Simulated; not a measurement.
## Lattice dynamics of TaSe2 (P6_3/mmc)

The cell of TaSe2 (P6_3/mmc) is at rest. What are its phonons? After the zone centre comes a 3×3×1 q mesh on a 12×12×4 k mesh.

Calculated with an electronic-structure code; DFT PBEsol, scalar-relativistic, plane waves, PAW; PAW set soft_1.

Experimental background.

For TaSe2, 2H hexagonal (single crystal grown by chemical vapour transport, cleaved, 300 K), “Doping effects on charge density instability in non-centrosymmetric PbxTaSe2” (2015, arxiv:1505.00748) gives, by micro-Raman, 532 nm: Raman mode (E2g(1), in-plane Ta-Se stretching) 209 cm⁻¹; Raman mode (A1g, out-of-plane Se vibration) 236 cm⁻¹.

Most raw output is cut from this account.

## 1. The starting structure

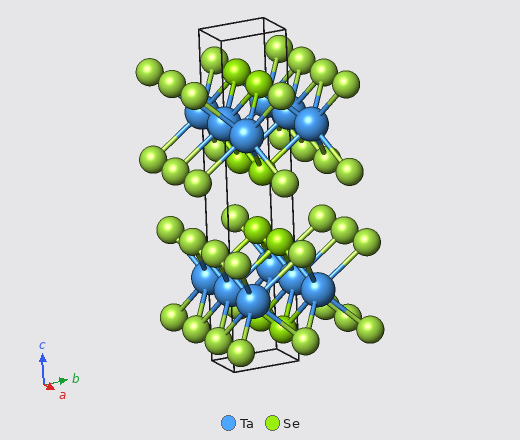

Start, viewed slightly off an axis; tantalum blue, selenium green. 2×1×1 cells are drawn. Some periodic images of atoms are drawn too.

## 2. Zone-centre response

The cell comes from relaxations at this level that are not shown. The zone centre comes first: it holds the modes that light can see, as far as symmetry allows. No field response is asked, since the mesh shows no gap.

The input, input.yaml:

```yaml
crystal:
  lattice:
    - [3.4168759383, 0.0, 0.0]
    - [-1.7084379691, 2.9591013642, 0.0]
    - [0.0, 0.0, 12.6511924696]
  atoms:
    - { symbol: Ta, position: [0.0, 0.0, 0.25] }
    - { symbol: Ta, position: [0.0, 0.0, 0.75] }
    - { symbol: Se, position: [0.3333333333, 0.6666666667, 0.1179985061] }
    - { symbol: Se, position: [0.6666666667, 0.3333333333, 0.6179985061] }
    - { symbol: Se, position: [0.3333333333, 0.6666666667, 0.3820014939] }
    - { symbol: Se, position: [0.6666666667, 0.3333333333, 0.8820014939] }
kpoints:
  mp_grid: { grid: [12, 12, 4] }
hamiltonian:
  xc: pbesol
  pseudopotentials: { kind: paw, paw: { folder: soft_1 }, xc_functional: pbe }
scf:
  occupations: { method: methfessel_paxton, width: 0.2 }
output:
  eigenvalues: true
phonons:
  method: dfpt
```

On the command line:

```console
> dft run input.yaml --threads 16 --pin off --max-ram 61440MiB --backend cuda --events-out ev --progress --plain --runs-dir out --max-vram 78GiB
```

Run time: 6.2 s. Hardware: 1 × NVIDIA GB200 with 16 threads of Arm Neoverse V2, shared host; peak memory 3.3 GiB; 20 s of CPU time.

This step gave:

| Item | Value |
| --- | --- |
| volume per atom | 21.32 Å³ |
| gap on the k-mesh | 0 eV |
| sum-rule residual before enforcement | 5.36e-5 eV/Å² |
| point group | 6/mmm |
| highest optical mode at the zone centre (no LO-TO term) | 266.6 cm⁻¹ |
| lowest optical zone-centre mode | 20.9 cm⁻¹ |

Patterns of degenerate modes are one choice out of their space. Modes at Γ, with each element's share of the kinetic energy:

```csv
mode,frequency (cm⁻¹),symmetry,Ta %,Se %
1,0.0,acoustic,53,47
2,0.0,acoustic,53,47
3,0.0,acoustic,53,47
4,20.9,E2g,54,46
5,20.9,E2g,54,46
6,31.6,B1g,56,44
7,134.9,E1g,0,100
8,134.9,E1g,0,100
9,136.6,E2u,0,100
10,136.6,E2u,0,100
11,204.9,E2g,46,54
12,204.9,E2g,46,54
13,207.3,E1u,47,53
14,207.3,E1u,47,53
15,228.3,B2u,0,100
16,233.3,A1g,0,100
17,243.3,A2u,47,53
18,266.6,B1g,44,56
```

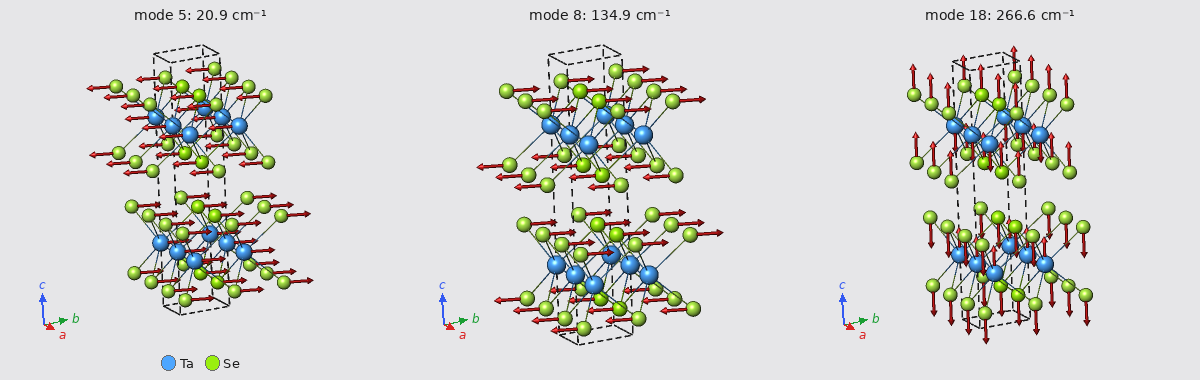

Displacement patterns of modes 5, 8 and 18 at Γ; arrows are exaggerated. 2×1×1 cells are drawn. Some periodic images of atoms are drawn too.

Before it was imposed, the acoustic sum rule was missed by 5.4e-5 eV/Å². Small misses are needed for a sound result but don't prove that mesh and cutoff are converged. The lowest optical mode is real, 20.9 cm⁻¹.

## 3. The dispersion

The mesh has a single point along some directions, so zone-edge points there are not solved. Linear response on a 3×3×1 q mesh gives force constants as far as a supercell of that size would.

input.yaml: that of step 2 with these lines changed.

```diff
@@ -23 +23,9 @@
   method: dfpt
+  qmesh: [3, 3, 1]
+  temperatures: { t_max: 1000, t_step: 50 }
+  qpath:
+    path:
+      - [[0.0, 0.0, 0.0], [0.5, 0.0, 0.0], [0.33333333, 0.33333333, 0.0], [0.0, 0.0, 0.0], [0.0, 0.0, 0.5], [0.5, 0.0, 0.5], [0.33333333, 0.33333333, 0.5], [0.0, 0.0, 0.5]]
+      - [[0.5, 0.0, 0.5], [0.5, 0.0, 0.0]]
+      - [[0.33333333, 0.33333333, 0.0], [0.33333333, 0.33333333, 0.5]]
+    npoints: 10
```

The job ended after 7.2 s (1 × NVIDIA GB200 with 16 threads; peak memory 3.9 GiB).

This step gave:

```yaml
sum_rule_residual_before_enforcement: 5.45e-5 eV/Å²
lowest_frequency_on_the_path: -76.28 cm⁻¹
highest_frequency_on_the_path_or_at_a_solved_wavevector: 266.6 cm⁻¹
lowest_mode_on_the_q_mesh_acoustic_modes_at_gamma_apart: -59.03 cm⁻¹
```

Frequencies (cm⁻¹) solved at each irreducible wavevector; negative means imaginary. Frequencies by wavevector, by row:

```csv
q in reciprocal lattice units,star,mode 1,mode 2,mode 3,mode 4,mode 16,mode 17,mode 18
0 0 0,1,0,0,0,20.9,233.3,243.3,266.6
0 0.3333 0,6,-59,-40.2,62.8,69.9,224,231.1,234
0.3333 0.3333 0,2,65.9,65.9,90.1,93.6,193.2,240.2,240.2
```

Interpolated from a 3×3×1 q mesh. The phonon branches at the labelled points (cm⁻¹):

```csv
point,branch 1,branch 2,branch 3,branch 4,branch 15,branch 16,branch 17,branch 18
Γ,0,0,0,21,228,233,243,267
M,-76,-71,83,87,214,214,233,235
K,66,66,90,94,193,193,240,240
Γ,0,0,0,21,228,233,243,267
A,15,15,15,15,228,228,257,257
L,-74,-74,86,86,214,214,234,234
H,66,66,92,92,192,192,240,240
A,15,15,15,15,228,228,257,257
jump to L,-74,-74,86,86,214,214,234,234
M,-76,-71,83,87,214,214,233,235
jump to K,66,66,90,94,193,193,240,240
H,66,66,92,92,192,192,240,240
```

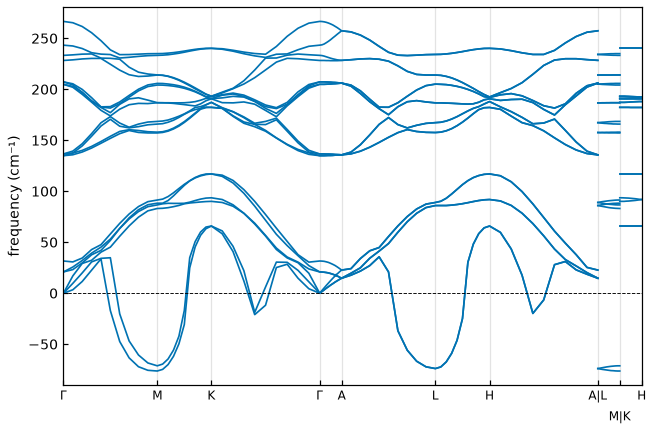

Phonon branches along the path.

The phonon density of states has structure finer than the step of the table below, so its rows give means over 25 cm⁻¹, whole bins alone (the curve runs from -77.5 to 268 cm⁻¹). Peaks (cm⁻¹: height): 87.5: 0.116, 167.5: 0.199, 187.5: 0.269, 212.5: 0.0941, 232.5: 0.218.

Tetrahedra on a 21×21×5 mesh, mean over bins of 5 cm-1. Interpolated from a 3×3×1 q mesh. Table of phonon density of states by wavenumber; means over each step:

```csv
wavenumber (cm⁻¹),phonon density of states (1/cm⁻¹/cell)
-50,0.0170
-25,0.0146
0,0.00979
25,0.0371
50,0.0410
75,0.0663
100,0.0415
125,0.00676
150,0.0616
175,0.161
200,0.127
225,0.0986
250,0.0286
```

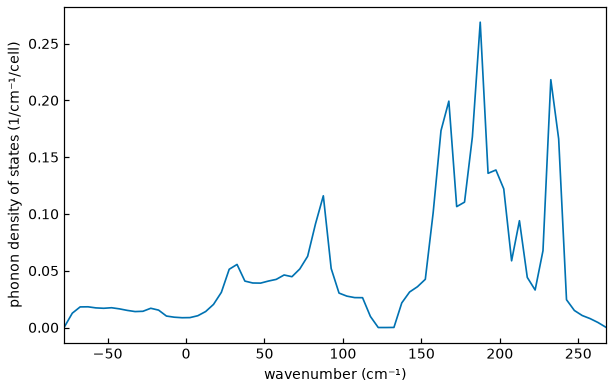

Phonon density of states, plotted against wavenumber.

The partial phonon density of states has structure finer than the step of the table below, so its rows give means over 20 cm⁻¹, whole bins alone (the curve runs from -86.2 to 285 cm⁻¹). Peaks (cm⁻¹: height): Se 86.4: 0.0306, 165.7: 0.164, 186.7: 0.221, 233.3: 0.171; Ta -55.8: 0.0185, -27.9: 0.018, 32.8: 0.0419, 86.4: 0.0778, 163.4: 0.0266, 212.3: 0.0248, 235.6: 0.0451.

Phonopy on the run's constants, 19x19x5 mesh, Gaussian sigma 2.6 cm-1. Interpolated from a 3×3×1 q mesh. Partial phonon density of states against wavenumber; means over each step; values in 1/cm⁻¹/cell:

```csv
wavenumber (cm⁻¹),Se,Ta
-60,0.00384,0.0145
-40,0.00329,0.0133
-20,0.00295,0.0116
0,9.2e-4,0.00227
20,0.0105,0.0189
40,0.0165,0.0296
60,0.0151,0.0295
80,0.0230,0.0535
100,0.00961,0.0274
120,0.00260,0.00691
140,0.0226,1.1e-4
160,0.108,0.0155
180,0.149,0.0135
200,0.105,0.0158
220,0.0444,0.0183
240,0.0777,0.0233
260,0.00361,0.00256
```

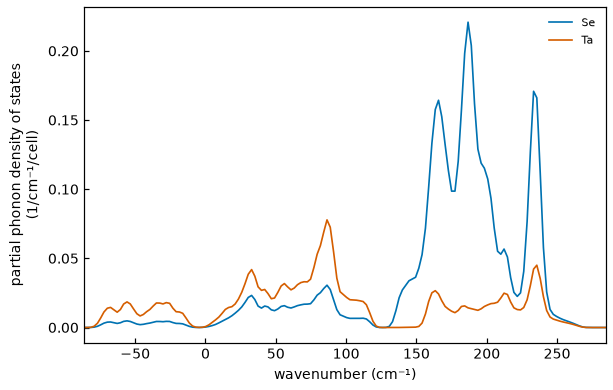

Partial phonon density of states, plotted against wavenumber.

Symmetry leaves 3 wavevectors to solve. The lowest mode among them, the acoustic zeros apart, lies at q = (0, 0.333, 0) and is imaginary, 59.0i cm⁻¹, so the energy falls along it. Between them the interpolated path dips to 76i cm⁻¹.

## 4. Another isotope

An isotope changes the mass and not the force constants, so no new electronic calculation is needed; the shifts show which modes move this element.

The same force constants with the mass of Se changed from 78.971 to 81.917 u (phonopy, no LO-TO term). Both lists are sorted by frequency; levels can cross, so a row need not hold one and the same mode. Modes under 3 cm⁻¹ are left out. Isotope shifts, by row, the first 40 of 51 rows:

```csv
q,rank,natural mass (cm⁻¹),changed mass (cm⁻¹)
0 0 0,4,20.9,20.72
0 0 0,5,20.9,20.72
0 0 0,6,31.63,31.37
0 0 0,7,134.9,132.4
0 0 0,8,134.9,132.4
0 0 0,9,136.6,134.2
0 0 0,10,136.6,134.2
0 0 0,11,204.9,202.9
0 0 0,12,204.9,202.9
0 0 0,13,207.3,205.3
0 0 0,14,207.3,205.3
0 0 0,15,228.3,224.2
0 0 0,16,233.3,229
0 0 0,17,243.3,241
0 0 0,18,266.6,263.9
0 0.3333 0,1,-59.02,-58.81
0 0.3333 0,2,-40.19,-40.05
0 0.3333 0,3,62.74,62.29
0 0.3333 0,4,69.86,69.45
0 0.3333 0,5,70.69,70.2
0 0.3333 0,6,74.8,74.36
0 0.3333 0,7,159.2,156.3
0 0.3333 0,8,160.7,158.6
0 0.3333 0,9,161.5,158.7
0 0.3333 0,10,163.5,161.6
0 0.3333 0,11,183.8,180.5
0 0.3333 0,12,189.3,185.9
0 0.3333 0,13,190.1,186.8
0 0.3333 0,14,191.8,188.5
0 0.3333 0,15,215.5,213.1
0 0.3333 0,16,224,221.5
0 0.3333 0,17,231.1,227.6
0 0.3333 0,18,234,230.5
0.3333 0.3333 0,1,65.91,65.75
0.3333 0.3333 0,2,65.91,65.76
0.3333 0.3333 0,3,90.06,89.64
0.3333 0.3333 0,4,93.63,93.19
0.3333 0.3333 0,5,117,116.4
0.3333 0.3333 0,6,117,116.4
0.3333 0.3333 0,7,182.3,179
```

A mode of this element alone would shift by -1.81 %. The highest zone-centre frequency without the field goes from 266.6 to 263.9 cm⁻¹ (-1.0 %). The product of the frequency ratios over all optical modes at Γ is 0.823; the product rule, (m/m′)^(3k/2) (M′/M)^(3/2) with k = 4 such atoms and M the mass of the cell, gives 0.824.

## 5. Summary of results

- space group (within 0.01 Å): P6_3/mmc
- volume per atom: 21.3 Å³
- electronic character: no gap on this mesh
- highest optical mode at the zone centre (no LO-TO term): 267 cm⁻¹
- lowest optical zone-centre mode: 20.9 cm⁻¹
- lowest mode on the q mesh (acoustic modes at Γ apart): -59.0 cm⁻¹
- highest frequency on the path or at a solved wavevector: 267 cm⁻¹
- imaginary modes on the 3×3×1 q mesh: yes

What this shows: Modes are clearly imaginary (beyond 10i cm⁻¹) at 1 of the 3 irreducible wavevectors, most at q = (0, 0.333, 0) (59.0i cm⁻¹), so this structure is not a minimum of the energy. The optical modes at Γ span 21 to 267 cm⁻¹. Magnetic starts were tried first and their moments did not last, so the runs shown are non-magnetic; if the real compound is magnetic, its cell and modes can differ much. With no gap, or one that is small against the smearing, the frequencies hang on the k mesh and the smearing, most of all near Kohn anomalies. Spin-orbit coupling is left out, which can matter for the heavy elements here. The PAW files were made for PBE and serve the other functionals too. These are harmonic frequencies at zero temperature: anharmonic shifts, linewidths and thermal expansion are left out.

Comparison with the measured values:

| quantity | measured | PBEsol, PAW; PAW set soft_1 |
| --- | --- | --- |
| Raman mode, E2g(1), in-plane Ta-Se … (cm⁻¹) | 209 | 205 (-2.0 %) |
| Raman mode, A1g, out-of-plane Se … (cm⁻¹) | 236 | 233 (-1.2 %) |

Measured values from arxiv:1505.00748 (2015).

How well it matches: The Raman mode is off by -2.0 %: good agreement. The Raman mode is off by -1.2 %: good agreement. The grades are ours: good and fair within 3 and 7 % for the Raman mode. Zero-point motion and thermal motion (measured at up to 300 K) are not in the computed Raman mode.

[Logs are printed without paths, hosts, clocks, repeated set-up lines and the standing remarks that a program may print on its own settings, such as how far it seeks lower states.]

[Hosts, paths, dates, database ids (printed as entryN), source tags and the programs' standing remarks are cut or masked in the printed files.]
